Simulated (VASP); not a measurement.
# Driving VASP from ASE on Hf, part 2 of 3

Do ASE scripts that read Hf from different structure formats give one answer, and do several routes find one equilibrium volume? All runs use PBE. Left out of this account: 1 further run (self-consistent run: a reference on another mesh). This is not the structure that Hf takes at ambient conditions. The start is a cell from a database of measured crystal structures.

VASP 6.6.1; PBE; plane waves and PAW (Hf_pv).

So far. Step 2 (A single point (PBE, through ASE)): The pressure is -5.32 GPa and the largest force 0.000 eV/Å, so the cell is not at a minimum at these settings. Step 3 (Total energy, forces and stress (PBE, through ASE)): The energy lies +3.12 meV an atom from the first script, since this cell and mesh sample the zone at other points.

## 4. Relaxing cell and atoms (PBE, through ASE)

System of this step: Hf. Symmetry: Im-3m, No. 229, cubic system. The conventional cell has a = 3.610 Å, b = 3.610 Å, c = 3.610 Å, α = 90.00°, β = 90.00°, γ = 90.00°. Hf has 8 Hf at 3.13 Å nearest.

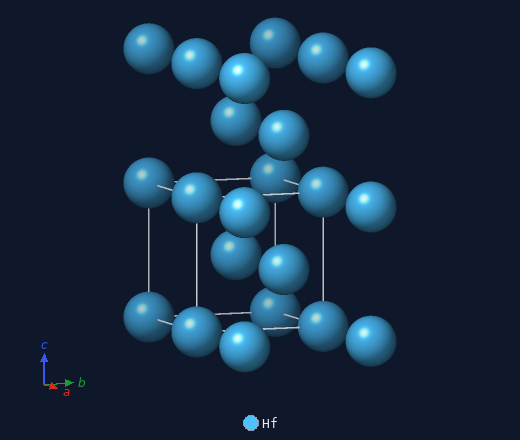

The cell of this step (hafnium blue). 2×1×2 conventional cells are drawn. Some periodic images of atoms are drawn too.

Properties are meant for the cell that this level of theory prefers, so cell and atoms are relaxed first (ISIF = 3) until forces and stress are small; EDIFFG sets the threshold.

Contents of run.py:

```python
import numpy as np
from ase.calculators.vasp import Vasp
from ase import Atoms

atoms = Atoms(['Hf'],
              cell=[[-1.805, 1.805, 1.805], [1.805, -1.805, 1.805], [1.805, 1.805, -1.805]],
              scaled_positions=[[0.0, 0.0, 0.0]],
              pbc=True)

calc = Vasp(
    xc='pbe',
    pp='PBE',
    prec='Accurate',
    encut=400,
    ediff=1e-06,
    nelm=100,
    ismear=-1,
    sigma=0.05,
    lreal=False,
    algo='Normal',
    nbands=11,
    lasph=True,
    lorbit=11,
    lwave=False,
    lcharg=False,
    kpar=2,
    ibrion=2,
    nsw=60,
    isif=3,
    ediffg=-0.01,
    pp_version='64',
    setups={'Hf': '_pv'},
    kpts=(15, 15, 15),
    gamma=True,
    txt='vasp.out',
)
atoms.calc = calc

print("energy (eV):", round(atoms.get_potential_energy(), 6))
print("Fermi level (eV):", round(calc.get_fermi_level(), 4))
print("forces (eV/A):")
print(np.round(atoms.get_forces(), 4))
print("stress (GPa, Voigt, tension positive):", np.round(atoms.get_stress() * 160.21766, 3))
print("cell (A, degrees):", np.round(atoms.cell.cellpar(), 4))
print("volume (A^3):", round(atoms.get_volume(), 4))
print("positions:")
print(np.round(atoms.get_scaled_positions(), 5))
```

PAW data sets: Hf_pv (PBE family, release 64).

On the command line:

```sh
export ASE_VASP_COMMAND="mpirun -np 2 vasp_std"
python run.py
```

Log:

```text
energy (eV): -9.743117
Fermi level (eV): 4.6443
forces (eV/A):
[[ 0. -0.  0.]]
stress (GPa, Voigt, tension positive): [-0.068 -0.068 -0.068  0.    -0.     0.   ]
cell (A, degrees): [  3.0659   3.0659   3.0659 109.4712 109.4712 109.4712]
volume (A^3): 22.1838
positions:
[[0. 0. 0.]]
```

It took 10 s on 2 MPI ranks of Intel Xeon 6975P-C (Granite Rapids), shared host; peak memory 0.27 GiB; 18 s of CPU time.

The INCAR that ASE wrote:

```
ENCUT = 400.000000
SIGMA = 0.050000
EDIFF = 1.00e-06
EDIFFG = -1.00e-02
ALGO = Normal
GGA = PE
PREC = Accurate
IBRION = 2
ISIF = 3
ISMEAR = -1
KPAR = 2
LORBIT = 11
NBANDS = 11
NELM = 100
NSW = 60
LASPH = .TRUE.
LCHARG = .FALSE.
LWAVE = .FALSE.
LREAL = .FALSE.
```

ASE turned this into the KPOINTS:

```
KPOINTS created by Atomic Simulation Environment
0
Gamma
15 15 15
0 0 0
```

VASP's own log, vasp.out:

```text
[... set-up lines as in an earlier step ...]
 entering main loop
       N       E                     dE             d eps       ncg     rms          rms(c)
[... 11 cycles as in an earlier step ...]
   1 F= -.97281722E+01 E0= -.97195150E+01  d E =-.972817E+01
 curvature:   0.00 expect dE= 0.000E+00 dE for cont linesearch  0.000E+00
 trial: gam= 0.00000 g(F)=  0.334E-62 g(S)=  0.882E-01 ort = 0.000E+00 (trialstep = 0.100E+01)
 search vector abs. value=  0.882E-01
 bond charge predicted
       N       E                     dE             d eps       ncg     rms          rms(c)
DAV:   1    -0.103147537871E+02   -0.58658E+00   -0.13367E+01  2712   0.296E+01    0.653E+00
DAV:   2    -0.986726926670E+01    0.44748E+00   -0.52888E-01  2724   0.636E+00    0.270E+00
DAV:   3    -0.972803948911E+01    0.13923E+00   -0.37186E-01  2859   0.464E+00    0.135E+00
DAV:   4    -0.972766219842E+01    0.37729E-03   -0.80736E-03  3413   0.655E-01    0.481E-01
DAV:   5    -0.972740293498E+01    0.25926E-03   -0.60604E-04  3223   0.196E-01    0.749E-02
DAV:   6    -0.972740395083E+01   -0.10158E-05   -0.40012E-05  3009   0.506E-02    0.148E-02
DAV:   7    -0.972740309409E+01    0.85674E-06   -0.24469E-06  2945   0.125E-02
   2 F= -.97274031E+01 E0= -.97199196E+01  d E =0.769130E-03
[...]
3 F= -.97511072E+01 E0= -.97431081E+01  d E =-.229350E-01
 curvature:  -0.24 expect dE=-0.469E-05 dE for cont linesearch -0.469E-05
 ZBRENT: interpolating
 opt :   0.5137  next Energy=    -9.751112 (dE=-0.229E-01)
 bond charge predicted
       N       E                     dE             d eps       ncg     rms          rms(c)
DAV:   1    -0.975116465442E+01   -0.57936E-04   -0.13583E-03  2733   0.293E-01    0.667E-02
DAV:   2    -0.975111785137E+01    0.46803E-04   -0.57499E-05  2811   0.638E-02    0.251E-02
DAV:   3    -0.975110446226E+01    0.13389E-04   -0.35850E-05  2796   0.443E-02    0.104E-02
DAV:   4    -0.975110465592E+01   -0.19366E-06   -0.33840E-07  1860   0.555E-03
   4 F= -.97511047E+01 E0= -.97431169E+01  d E =-.229324E-01
 curvature:  -0.23 expect dE=-0.286E-05 dE for cont linesearch -0.286E-05
 trial: gam= 0.00000 g(F)=  0.633E-62 g(S)=  0.127E-04 ort =-0.106E-02 (trialstep = 0.903E+00)
 search vector abs. value=  0.127E-04
 reached required accuracy - stopping structural energy minimisation
```

Parts of OUTCAR (step 4):

```text
The static configuration has the point symmetry O_h .

 Found    120 irreducible k-points:

   NELECT =      10.0000    total number of electrons

 E-fermi :   4.6443

 k-point     1 :       0.0000    0.0000    0.0000
  band No.  band energies     occupation
      1     -25.1653      2.00000
      2     -25.1653      2.00000
      3     -25.1653      2.00000
      4      -2.4315      2.00000
      5       6.1702      0.00000
      6       6.1702      0.00000
      7       6.1702      0.00000
      8       8.9745      0.00000
      9       8.9745      0.00000
    ...

 k-point     2 :       0.0667    0.0000    0.0000
  band No.  band energies     occupation
      1     -25.2044      2.00000
      2     -25.1775      2.00000
      3     -25.1655      2.00000
      4      -2.2653      2.00000
      5       6.0521      0.00000
      6       6.1244      0.00000
      7       6.3338      0.00000
      8       8.7828      0.00000
      9       8.9721      0.00000
    ...

  Total        0.0093561      0.0093561      0.0093561      0.0000000      0.0000000      0.0000000
  in kB        0.6757280      0.6757280      0.6757280      0.0000000      0.0000000      0.0000000
  external PRESSURE =       0.6757280 kB  Pullay stress =       0.0000000 kB

  energy-cutoff  :      400.00
  volume of cell :       22.18
      direct lattice vectors                 reciprocal lattice vectors
    -1.770076074  1.770076074  1.770076074     0.000000000  0.282473735  0.282473735
     1.770076074 -1.770076074  1.770076074     0.282473735  0.000000000  0.282473735
     1.770076074  1.770076074 -1.770076074     0.282473735  0.282473735  0.000000000

 POSITION                                       TOTAL-FORCE (eV/Angst)
 -----------------------------------------------------------------------------------
      0.00000     -0.00000      0.00000         0.000000     -0.000000      0.000000
 -----------------------------------------------------------------------------------
    total drift:                                0.000000      0.000000      0.000000

  FREE ENERGIE OF THE ION-ELECTRON SYSTEM (eV)
  ---------------------------------------------------
  free  energy   TOTEN  =        -9.7511046559 eV

  energy  without entropy=       -9.7351291750  energy(sigma->0) =       -9.74311692

 reached required accuracy - stopping structural energy minimisation

 total charge
# of ion       s       p       d       tot
------------------------------------------
    1        0.385   6.363   1.599   8.346

[... 7 parts as in an earlier step ...]

[... 5 further parts left out ...]
```

CONTCAR:

```
Hf
   1.00000000000000
    -1.7700760739696726    1.7700760739696726    1.7700760739696726
     1.7700760739696726   -1.7700760739696726    1.7700760739696726
     1.7700760739696726    1.7700760739696726   -1.7700760739696726
  Hf
     1
Direct
     0.0000000000000000    0.0000000000000000    0.0000000000000000
```

The run keeps the 48 symmetry operations of its start, so it cannot find a distortion of lower symmetry.

The steps of the relaxation:

```
step  energy less that of the first step (eV)  largest force (eV/Å)  pressure (GPa)  volume (Å³)
   1                                   0.0000                0.0000           -5.32        23.52
   2                                   0.0008                0.0000            6.46        20.96
   3                                  -0.0229                0.0000           -0.08        22.21
   4                                  -0.0229                0.0000            0.07        22.18
```

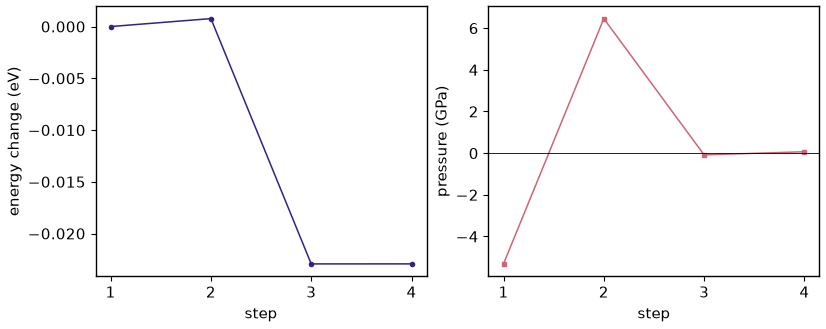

Energy and pressure along the relaxation.

```
conventional cell, symmetrised  before  after  change
                         a (Å)   3.610  3.540  -1.9 %
                         b (Å)   3.610  3.540  -1.9 %
                         c (Å)   3.610  3.540  -1.9 %
              volume (Å³/atom)   23.52  22.18  -5.7 %
```

The relaxed structure:

```
Hf
1.0
    -1.77008    1.77008    1.77008
     1.77008   -1.77008    1.77008
     1.77008    1.77008   -1.77008
Hf
1
Cartesian
  0.0000 0.0000 0.0000
```

Numbers from this step:

```
electrons                       : 10
bands                           : 11
irreducible k-points            : 120
free energy (TOTEN)             : -9.751 eV
energy at zero smearing         : -9.743 eV
Fermi energy                    : 4.644 eV
pressure                        : 0.06757 GPa
SCF cycles over all ionic steps : 28
```

It ends with forces that vanish by symmetry and a pressure of 0.07 GPa.

## 5. Energy against volume, from ASE (PBE)

An ASE loop scales the volume and fits the energies, which gives the bulk modulus from energies alone.

Contents of run.py:

```python
import numpy as np
from ase.calculators.vasp import Vasp
from ase.io import read
from ase.eos import EquationOfState
from ase.units import GPa

atoms = read('structure.vasp')

calc = Vasp(
    xc='pbe',
    pp='PBE',
    prec='Accurate',
    encut=400,
    ediff=1e-06,
    nelm=100,
    ismear=-1,
    sigma=0.05,
    lreal=False,
    algo='Normal',
    nbands=11,
    lasph=True,
    lorbit=11,
    lwave=False,
    lcharg=False,
    kpar=2,
    isif=2,
    pp_version='64',
    setups={'Hf': '_pv'},
    kpts=(15, 15, 15),
    gamma=True,
    txt='vasp.out',
)
atoms.calc = calc

cell, volumes, energies = atoms.get_cell(), [], []
for x in [0.94, 0.96, 0.98, 1.0, 1.02, 1.04, 1.06]:
    atoms.set_cell(cell * x ** (1 / 3), scale_atoms=True)
    volumes.append(atoms.get_volume())
    energies.append(atoms.get_potential_energy())
    print(f"{x:.2f}  V = {volumes[-1]:.4f} A^3  E = {energies[-1]:.6f} eV")
v0, e0, b0 = EquationOfState(volumes, energies, eos="birchmurnaghan").fit()
print(f"V0 = {v0:.4f} A^3  E0 = {e0:.6f} eV  B0 = {b0 / GPa:.2f} GPa")
```

Contents of structure.vasp:

```
Hf
1.0
   -1.8050000000      1.8050000000      1.8050000000
    1.8050000000     -1.8050000000      1.8050000000
    1.8050000000      1.8050000000     -1.8050000000
Hf
1
Direct
    0.0000000000      0.0000000000      0.0000000000
```

Log:

```text
0.94  V = 22.1116 A^3  E = -9.742320 eV
0.96  V = 22.5820 A^3  E = -9.740426 eV
0.98  V = 23.0525 A^3  E = -9.732641 eV
1.00  V = 23.5229 A^3  E = -9.719515 eV
1.02  V = 23.9934 A^3  E = -9.701473 eV
1.04  V = 24.4639 A^3  E = -9.679030 eV
1.06  V = 24.9343 A^3  E = -9.652535 eV
V0 = 22.2030 A^3  E0 = -9.742440 eV  B0 = 102.16 GPa
```

It took 28 s on 2 MPI ranks; peak memory 0.27 GiB.

The INCAR that ASE wrote:

```
ENCUT = 400.000000
SIGMA = 0.050000
EDIFF = 1.00e-06
ALGO = Normal
GGA = PE
PREC = Accurate
ISIF = 2
ISMEAR = -1
KPAR = 2
LORBIT = 11
NBANDS = 11
NELM = 100
LASPH = .TRUE.
LCHARG = .FALSE.
LWAVE = .FALSE.
LREAL = .FALSE.
```

ASE turned this into the KPOINTS:

```
KPOINTS created by Atomic Simulation Environment
0
Gamma
15 15 15
0 0 0
```

VASP's own log, vasp.out (the last of its runs):

```text
[banner, memory and clock lines left out]
running    2 mpi-ranks, on    1 nodes
 distrk:  each k-point on    1 cores,    2 groups
 distr:  one band on    1 cores,    1 groups

 POSCAR found type information on POSCAR Hf
 POSCAR found :  1 types and       1 ions
 LDA part: xc-table for (Slater+PW92), standard interpolation
 POSCAR, INCAR and KPOINTS ok, starting setup
 FFT: planning ... GRIDC
 FFT: planning ... GRID_SOFT
 FFT: planning ... GRID
 WAVECAR not read
 WARNING: random wavefunctions but no delay for mixing, default for NELMDL
 entering main loop
       N       E                     dE             d eps       ncg     rms          rms(c)
DAV:   1     0.977116060131E+01    0.97712E+01   -0.49325E+03  2688   0.672E+02
DAV:   2    -0.967884169211E+01   -0.19450E+02   -0.18867E+02  3245   0.134E+02
DAV:   3    -0.100861344706E+02   -0.40729E+00   -0.40335E+00  3220   0.138E+01
DAV:   4    -0.100880166519E+02   -0.18822E-02   -0.18818E-02  3020   0.118E+00
DAV:   5    -0.100880312169E+02   -0.14565E-04   -0.14565E-04  3347   0.881E-02    0.432E+01
DAV:   6    -0.976394619831E+01    0.32409E+00   -0.29576E-01  2898   0.384E+00    0.245E+01
DAV:   7    -0.966647148932E+01    0.97475E-01   -0.36294E-01  2988   0.414E+00    0.109E+00
DAV:   8    -0.966202907478E+01    0.44424E-02   -0.23549E-02  2928   0.112E+00    0.154E-01
DAV:   9    -0.966196384096E+01    0.65234E-04   -0.42656E-04  3171   0.177E-01    0.590E-02
DAV:  10    -0.966197120213E+01   -0.73612E-05   -0.45980E-05  3200   0.502E-02    0.337E-02
DAV:  11    -0.966197036514E+01    0.83699E-06   -0.54669E-06  3125   0.170E-02
   1 F= -.96619704E+01 E0= -.96525351E+01  d E =-.188705E-01
```

Parts of OUTCAR (step 5):

```text
   ENCUT  =  400.0 eV  29.40 Ry    5.42 a.u.   5.20  5.20  5.20*2*pi/ulx,y,z

   NELECT =      10.0000    total number of electrons

 E-fermi :   3.8852

 k-point     1 :       0.0000    0.0000    0.0000
  band No.  band energies     occupation
      1     -26.3871      2.00000
      2     -26.3871      2.00000
      3     -26.3871      2.00000
      4      -2.8054      2.00000
      5       5.3023      0.00000
      6       5.3023      0.00000
      7       5.3023      0.00000
      8       7.7796      0.00000
      9       7.7796      0.00000
    ...

  Total       -1.5031015     -1.5031015     -1.5031015      0.0000000     -0.0000000      0.0000000
  in kB      -96.5831640    -96.5831640    -96.5831640      0.0000000     -0.0000000      0.0000000
  external PRESSURE =     -96.5831640 kB  Pullay stress =       0.0000000 kB

 POSITION                                       TOTAL-FORCE (eV/Angst)
 -----------------------------------------------------------------------------------
      0.00000      0.00000      0.00000        -0.000000     -0.000000     -0.000000
 -----------------------------------------------------------------------------------
    total drift:                                0.000000      0.000000     -0.000000

  FREE ENERGIE OF THE ION-ELECTRON SYSTEM (eV)
  ---------------------------------------------------
  free  energy   TOTEN  =        -9.6619703651 eV

  energy  without entropy=       -9.6430998676  energy(sigma->0) =       -9.65253512

[... 4 parts as in an earlier step ...]

[... 12 further parts left out ...]
```

Numbers from this step:

| Item | Value |
| --- | --- |
| bulk modulus | 102.2 GPa |
| equilibrium volume of the fit | 22.20 Å³/atom |

The fitted volume lies +0.09 % from the relaxed one.

## 6. Relaxation driven by ASE (PBE)

Here ASE drives the relaxation and calls VASP for forces and stress at each step.

Contents of run.py:

```python
import numpy as np
from ase.calculators.vasp import Vasp
from ase import Atoms
from ase.optimize import BFGS
from ase.filters import FrechetCellFilter

atoms = Atoms(['Hf'],
              cell=[[-1.805, 1.805, 1.805], [1.805, -1.805, 1.805], [1.805, 1.805, -1.805]],
              scaled_positions=[[0.0, 0.0, 0.0]],
              pbc=True)

calc = Vasp(
    xc='pbe',
    pp='PBE',
    prec='Accurate',
    encut=400,
    ediff=1e-06,
    nelm=100,
    ismear=-1,
    sigma=0.05,
    lreal=False,
    algo='Normal',
    nbands=11,
    lasph=True,
    lorbit=11,
    lwave=False,
    lcharg=False,
    kpar=2,
    isif=2,
    pp_version='64',
    setups={'Hf': '_pv'},
    kpts=(15, 15, 15),
    gamma=True,
    txt='vasp.out',
)
atoms.calc = calc

BFGS(FrechetCellFilter(atoms)).run(fmax=0.02, steps=30)
print("cell (A, degrees):", np.round(atoms.cell.cellpar(), 4))
print("volume (A^3):", round(atoms.get_volume(), 4))
print("energy (eV):", round(atoms.get_potential_energy(), 6))
print("Fermi level (eV):", round(calc.get_fermi_level(), 4))
print("forces (eV/A):")
print(np.round(atoms.get_forces(), 4))
print("stress (GPa, Voigt, tension positive):", np.round(atoms.get_stress() * 160.21766, 3))
```

Log:

```text
Step     Time          Energy          fmax
BFGS:    0 --:--:--       -9.728172        0.780706
BFGS:    1 --:--:--       -9.746554        0.337296
BFGS:    2 --:--:--       -9.750407        0.014232
cell (A, degrees): [  3.0656   3.0656   3.0656 109.4712 109.4712 109.4712]
volume (A^3): 22.1772
energy (eV): -9.742422
Fermi level (eV): 4.6465
forces (eV/A):
[[ 0. -0.  0.]]
stress (GPa, Voigt, tension positive): [-0.103 -0.103 -0.103  0.    -0.    -0.   ]
```

Elapsed: 13 s, on 2 MPI ranks; peak memory 0.25 GiB; 21 s of CPU time.

ASE turned this into the INCAR:

```
ENCUT = 400.000000
SIGMA = 0.050000
EDIFF = 1.00e-06
ALGO = Normal
GGA = PE
PREC = Accurate
ISIF = 2
ISMEAR = -1
KPAR = 2
LORBIT = 11
NBANDS = 11
NELM = 100
LASPH = .TRUE.
LCHARG = .FALSE.
LWAVE = .FALSE.
LREAL = .FALSE.
```

ASE turned this into the KPOINTS:

```
KPOINTS created by Atomic Simulation Environment
0
Gamma
15 15 15
0 0 0
```

VASP's own log, vasp.out (the last of its runs):

```text
[... set-up lines as in an earlier step ...]
 entering main loop
       N       E                     dE             d eps       ncg     rms          rms(c)
DAV:   1     0.997091572795E+01    0.99709E+01   -0.50719E+03  2680   0.686E+02
DAV:   2    -0.972551451466E+01   -0.19696E+02   -0.19119E+02  3310   0.137E+02
DAV:   3    -0.100854943219E+02   -0.35998E+00   -0.35318E+00  3307   0.130E+01
DAV:   4    -0.100868765183E+02   -0.13822E-02   -0.13820E-02  2992   0.976E-01
DAV:   5    -0.100868846508E+02   -0.81326E-05   -0.81327E-05  3308   0.652E-02    0.449E+01
DAV:   6    -0.983522573763E+01    0.25166E+00   -0.21435E-01  2910   0.342E+00    0.261E+01
DAV:   7    -0.975407905882E+01    0.81147E-01   -0.30086E-01  3006   0.392E+00    0.115E+00
DAV:   8    -0.975038226868E+01    0.36968E-02   -0.19549E-02  2961   0.101E+00    0.908E-02
DAV:   9    -0.975040230878E+01   -0.20040E-04   -0.26643E-04  3371   0.142E-01    0.485E-02
DAV:  10    -0.975040627692E+01   -0.39681E-05   -0.18909E-05  3096   0.342E-02    0.263E-02
DAV:  11    -0.975040654922E+01   -0.27230E-06   -0.23878E-06  3108   0.116E-02
   1 F= -.97504065E+01 E0= -.97424220E+01  d E =-.159691E-01
```

(Part 2 of 3 ends here.)

[Lines on the potential files, build, host, timing and source positions are cut from VASP's logs without a mark.]

[Logs are printed without paths, hosts, clocks, repeated set-up lines and the standing remarks that a program may print on its own settings, such as how far it seeks lower states.]

[Hosts, paths, dates, database ids (printed as entryN), source tags and the programs' standing remarks are cut or masked in the printed files.]

[A measured line is paired with the nearest computed mode of its activity, which favours agreement.]

[In band tables of VASP the shares of atoms and orbitals are scaled to a sum of 1 inside the atoms' spheres.]
